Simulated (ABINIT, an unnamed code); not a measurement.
## GeS (Pnma): one start, several treatments of the self-energy

Aim: compare treatments of exchange, screening and correlation for the gap of GeS (Pnma).

Method: PBE and many-body steps on it, plane waves, in ABINIT 10.8.3.

**The experiments to reproduce.**

- Gap 1.78 eV: optical gap: neutral exciton X, direct transition at Gamma, polarized along armchair; exciton binding not added; photoluminescence and reflectance contrast; 5 K; bulk crystal (“Anisotropic Optical and Vibrational Properties of GeS”, 2021, pmc:8624986).

- Gap 1.778 eV: optical gap: free neutral exciton (X) energy extrapolated to 0 K, armchair polarized, from PL; temperature-dependent photoluminescence, O'Donnell fit; 0 K; bulk crystal (about 50 nm thick flake encapsulated in h-BN) (“Optical properties of orthorhombic germanium sulfide: Unveiling the Anisotropic Nature of Wannier Exciton”, 2023, arxiv:2305.00174).

Report form: the programs' logs are mostly left out.

### Step 1. The starting structure

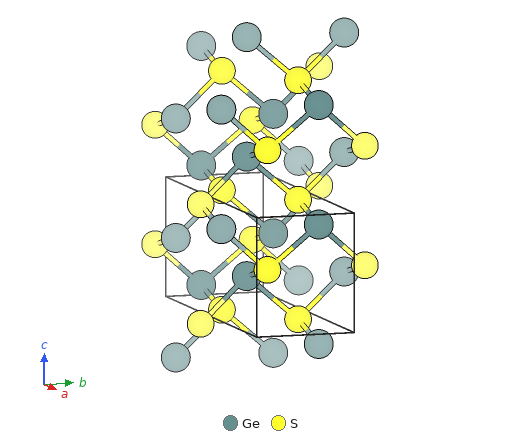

The cell as given, slightly off an axis (germanium teal, sulfur yellow). 1×1×2 cells are drawn. Some periodic images of atoms are drawn too.

The cell and positions come from the Crystallography Open Database and are kept as given unless a step says otherwise.

### Step 2. Empty states on the mesh, 1×4×4 mesh, 211 bands

This step: ABINIT 10.8.3; DFT, PBE, plane waves, norm-conserving pseudopotentials.

The sums over transitions need many empty states on a uniform mesh; this step solves for them.

Input file run.abi:

```
acell 3*1.0 Angstrom
rprim 
  10.481000000000 0.000000000000 0.000000000000
  0.000000000000 3.646000000000 0.000000000000
  0.000000000000 0.000000000000 4.299000000000
ntypat 2
znucl 32 16
natom 8
typat 1 1 1 1 2 2 2 2
xred 
  0.122100000000 0.250000000000 0.127700000000
  0.377900000000 0.750000000000 0.627700000000
  0.622100000000 0.250000000000 0.372300000000
  0.877900000000 0.750000000000 0.872300000000
  0.849500000000 0.250000000000 0.502300000000
  0.650500000000 0.750000000000 0.002300000000
  0.349500000000 0.250000000000 0.997700000000
  0.150500000000 0.750000000000 0.497700000000
pp_dirpath "pseudos"
pseudos "Ge.upf, S.upf"
ecut 56
ngkpt 1 4 4
nshiftk 1
shiftk 0 0 0
kptopt 1
chksymbreak 0
iscf -2
irdden 1
istwfk *1
nband 211
nbdbuf 18
tolwfr 1e-09
nstep 60
prtvol 0
indata_prefix "in"
outdata_prefix "out"
tmpdata_prefix "tmp"
```

Started as:

```bash
$ OMP_NUM_THREADS=1 mpirun -n 8 abinit run.abi > log
```

It took 5 min on 8 MPI ranks of AMD EPYC 9R45, shared host; peak memory 1.6 GiB; 40 min of CPU time.

Numbers from this step:

- gap: 1.130 eV
- k of the valence top: 0, 0, 0
- k of the conduction bottom: 0, 0, 0
- least direct gap: 1.130 eV
- k points computed: 9
- lowest point of the top converged band, above the valence top: 42.83 eV

On this mesh the gap is 1.130 eV.

The density comes from a self-consistent run that is not shown.

### Step 3. Screening, 1×4×4 mesh, 111 bands, screening to 114.3 eV

The RPA dielectric matrix is built and inverted for each q.

This step: RPA screening on PBE, plane waves, norm-conserving pseudopotentials.

Edit run.abi of step 2 so:

```diff
@@ -26,10 +26,11 @@
 chksymbreak 0
-iscf -2
-irdden 1
 istwfk *1
-nband 211
-nbdbuf 18
-tolwfr 1e-09
-nstep 60
-prtvol 0
+occopt 1
+irdwfk 1
+optdriver 3
+nband 111
+ecuteps 4.2
+inclvkb 2
+awtr 1
+symchi 1
 indata_prefix "in"
```

Run time: 69 s. Hardware: 8 MPI ranks; peak memory 10 GiB.

Numbers from this step:

* ε∞ with local fields, on this mesh, along the program's q direction: 11.76
* the same without local fields: 13.66
* plasma frequency: 30.66 eV
* plane waves in the screening matrix: 455

Local fields lower ε∞ by 14 %. On a Γ-centred mesh this coarse the value itself is usually too large, while a short band sum pulls it down.

### Step 4. G0W0, Godby-Needs plasmon pole

The self-energy is evaluated for the states that the input lists, and the levels follow from it, in one-shot runs by the linearised quasiparticle equation.

This step: G0W0 on PBE, plane waves, norm-conserving pseudopotentials.

Edit run.abi of step 3 so:

```diff
@@ -29,8 +29,15 @@
 irdwfk 1
-optdriver 3
+optdriver 4
 nband 111
+gwcalctyp 0
+ecutsigx 56
+symsigma 1
+nkptgw 1
+kptgw 
+  0.0000000000 0.0000000000 0.0000000000
+bdgw 
+  55 58
 ecuteps 4.2
-inclvkb 2
-awtr 1
-symchi 1
+irdscr 1
+ppmodel 1
 indata_prefix "in"
```

Elapsed: 8.2 s, on 8 MPI ranks; peak memory 4 GiB.

Numbers from this step:

| Property | Result |
| --- | --- |
| G0W0 gap on the points computed | 1.708 eV |
| starting gap on the mesh | 1.130 eV |
| k of the valence top | 0, 0, 0 |
| k of the conduction bottom | 0, 0, 0 |
| Z at the valence top | 0.778 |
| Z at the conduction bottom | 0.798 |
| least direct G0W0 gap on the computed points | 1.708 eV |

The gap on the mesh goes from 1.13 eV to 1.71 eV, a correction of +0.58 eV.

### Step 5. G0W0, Engel-Farid plasmon pole

Edit run.abi of step 4 so:

```diff
@@ -41,3 +41,3 @@
 irdscr 1
-ppmodel 1
+ppmodel 4
 indata_prefix "in"
```

It took 8.3 s on 8 MPI ranks; peak memory 4.9 GiB.

Numbers from this step:

| Property | Result |
| --- | --- |
| G0W0 gap on the points computed | 1.754 eV |
| starting gap on the mesh | 1.130 eV |
| k of the valence top | 0, 0, 0 |
| k of the conduction bottom | 0, 0, 0 |
| Z at the valence top | 0.799 |
| Z at the conduction bottom | 0.819 |
| least direct G0W0 gap on the computed points | 1.754 eV |

Against G0W0 in ABINIT (1×4×4 mesh, 111 bands, screening to 114.3 eV, Godby-Needs plasmon pole), the gap moves by +0.046 eV.

### Step 6. G0W0, von der Linden-Horsch plasmon pole

Edit run.abi of step 5 so:

```diff
@@ -41,3 +41,3 @@
 irdscr 1
-ppmodel 4
+ppmodel 3
 indata_prefix "in"
```

Wall time 8.5 s (8 MPI ranks); peak memory 4.9 GiB.

This step gave:

* G0W0 gap on the points computed: 1.743 eV
* starting gap on the mesh: 1.130 eV
* k of the valence top: 0, 0, 0
* k of the conduction bottom: 0, 0, 0
* least direct G0W0 gap on the computed points: 1.743 eV

Against G0W0 in ABINIT (1×4×4 mesh, 111 bands, screening to 114.3 eV, Godby-Needs plasmon pole), the gap moves by +0.035 eV.

### Step 7. One-shot Hartree-Fock

This step: one-shot Hartree-Fock on PBE, plane waves, norm-conserving pseudopotentials.

Edit run.abi of step 6 so:

```diff
@@ -30,4 +30,4 @@
 optdriver 4
-nband 111
-gwcalctyp 0
+nband 60
+gwcalctyp 5
 ecutsigx 56
@@ -39,5 +39,4 @@
   55 58
-ecuteps 4.2
-irdscr 1
-ppmodel 3
+ixc_sigma 40
+fftgw 31
 indata_prefix "in"
```

Run time: 4.8 s. Hardware: 8 MPI ranks; peak memory 1.1 GiB; 36 s of CPU time.

This step gave:

- quasiparticle gap on the points computed: 7.022 eV
- starting gap on the mesh: 1.130 eV
- k of the valence top: 0, 0, 0
- k of the conduction bottom: 0, 0, 0
- least direct quasiparticle gap on the computed points: 7.022 eV

Against G0W0 in ABINIT (1×4×4 mesh, 111 bands, screening to 114.3 eV, Godby-Needs plasmon pole), the gap moves by +5.314 eV.

### Step 8. The runs together

Times are wall times on 8 MPI ranks of AMD EPYC 9R45, shared host, good to a factor of about two. A run's time includes the screening step that it read.

```
                                     run   mesh  bands  screening cutoff (eV)  DFT gap (eV)  gap on the mesh (eV)  direct (eV)  ε∞ used   time
          G0W0, Godby-Needs plasmon pole  1×4×4    111                  114.3         1.130                 1.708        1.708    11.76   78 s
          G0W0, Engel-Farid plasmon pole  1×4×4    111                  114.3         1.130                 1.754        1.754    11.76   78 s
G0W0, von der Linden-Horsch plasmon pole  1×4×4    111                  114.3         1.130                 1.743        1.743    11.76   78 s
                   one-shot Hartree-Fock  1×4×4      -                      -         1.130                 7.022        7.022        -  4.8 s
```

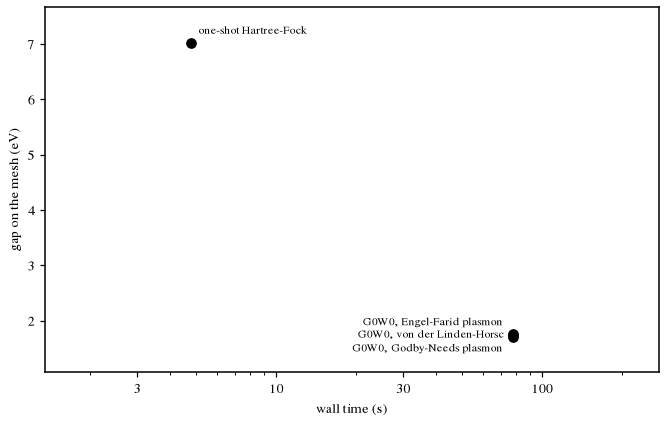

Result against wall time.

### Step 9. Results

```json
{
  "G0W0, Godby-Needs plasmon pole": "1.708 eV",
  "G0W0, Engel-Farid plasmon pole": "1.754 eV",
  "G0W0, von der Linden-Horsch plasmon pole": "1.743 eV",
  "one-shot Hartree-Fock": "7.022 eV",
  "known limits": "not at the basis limit; no spin-orbit coupling; coarse k mesh"
}
```

**Reading.** G0W0, Engel-Farid plasmon pole: +0.046 eV against G0W0, Godby-Needs plasmon pole. G0W0, von der Linden-Horsch plasmon pole: +0.035 eV against G0W0, Godby-Needs plasmon pole. One-shot Hartree-Fock: +5.314 eV against G0W0, Godby-Needs plasmon pole. Bare exchange alone opens the gap to 7.02 eV; against G0W0, correlation takes back 5.31 eV. Against experiment, by G0W0, Godby-Needs plasmon pole: the direct gap of 1.71 eV lies −0.07 eV from the measured 1.78 eV (exciton, 5 K, 2021); the direct gap of 1.71 eV lies −0.07 eV from the measured 1.778 eV (exciton, 0 K, encapsulated, 2023). An exciton line or allowed optical edge lies below the quasiparticle gap by the binding energy; a forbidden edge can push the onset above it. These are gaps on the mesh, at modest bands and cutoff. The calculation has static nuclei and no excitons; a measured gap holds zero-point and thermal motion, which mostly lowers it. Bands and cutoff are finite, so the gap is not at the basis limit. The miss can reach some tenths of an eV and take either sign; the mesh is an error of its own. In the G0W0 runs levels were corrected at 1 k point alone, so a gap called «on the mesh» is the least over those, and an edge elsewhere would be missed. The 1×4×4 mesh is coarse for this cell, which bears on the long-range parts of exchange and screening. The many-body steps are scalar-relativistic: spin-orbit coupling is not in them.

[Paths, hosts, dates, memory and timing lines, banners, echoed tables and standing remarks are left out of the program output.]

[Logs are printed without paths, hosts, clocks, repeated set-up lines and the standing remarks that a program may print on its own settings, such as how far it seeks lower states.]

[Runs of the session that timed out or met a known fault of the program may be left out.]

[Hosts, paths, dates, database ids (printed as entryN), source tags and the programs' standing remarks are cut or masked in the printed files.]

[G0W0 gaps are taken among the corrected bands and points alone; a level outside them can change the order at an edge.]

[Where the unnamed code stands beside ABINIT at settings called matched, ABINIT's density can come from a denser mesh and the files from another edition; pairs whose starting gaps differed by over 0.03 eV were left out, so agreement reads better than it is.]
